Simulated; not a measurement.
# KI: phonon dispersion

KI in the cubic space group Fm3̄m, with a = 6.818 Å. Frequencies computed with LDA from force constants that density-functional perturbation theory gave on 4 × 4 × 4 wavevectors (a plane-wave cutoff of 420 eV and 8 × 8 × 8 k-points), at the computed lattice constants. Acoustic and optical branches have colours of their own. The density of states is smoothed a little.

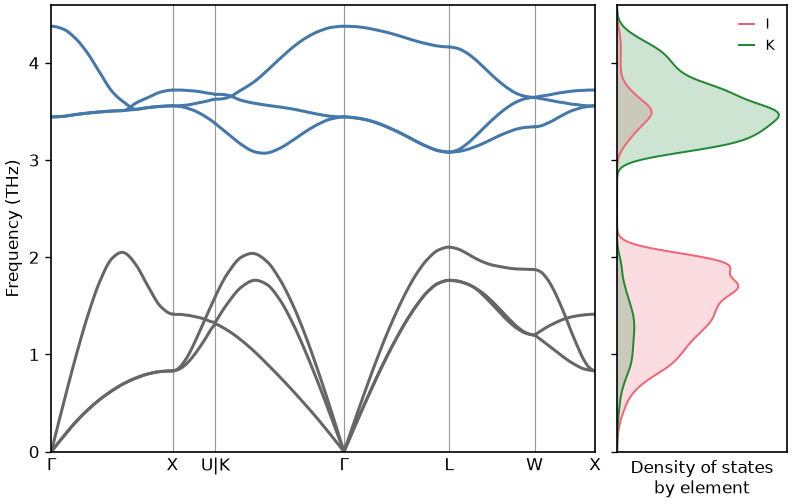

The primitive cell holds two atoms, which makes six branches: three acoustic ones and three optical ones. Between 2.10 and 3.07 THz there are no modes; this gap parts the acoustic from the optical branches. Under the gap I carries about 90 % of the kinetic energy, over it K carries about 90 %. The density of states peaks near 3.48 THz; half of all modes lie below 2.10 THz. The slopes of the acoustic branches next to Γ give speeds of sound towards X of 1.1 km/s for the two transverse waves and 3.4 km/s for the longitudinal one. Along Γ–X, for example, the two lowest branches coincide: they are the transverse acoustic pair, which reaches 0.83 THz at X. With these modes the heat capacity at 300 K is 98 % of the Dulong–Petit value. The zero-point energy comes to 15.4 meV per atom. The LO–TO splitting is included. It puts the highest mode at Γ, approached from X, at 4.38 THz; without it all modes there would lie at 3.44 THz or below.

The run (DFPT phonons, LDA, KI, 2 atoms, k-mesh 8×8×8, cutoff 420 eV, q-mesh 4×4×4) took 5.3 min on 4 threads of Intel Xeon at 2.50GHz (Skylake/Cascade Lake), shared host.
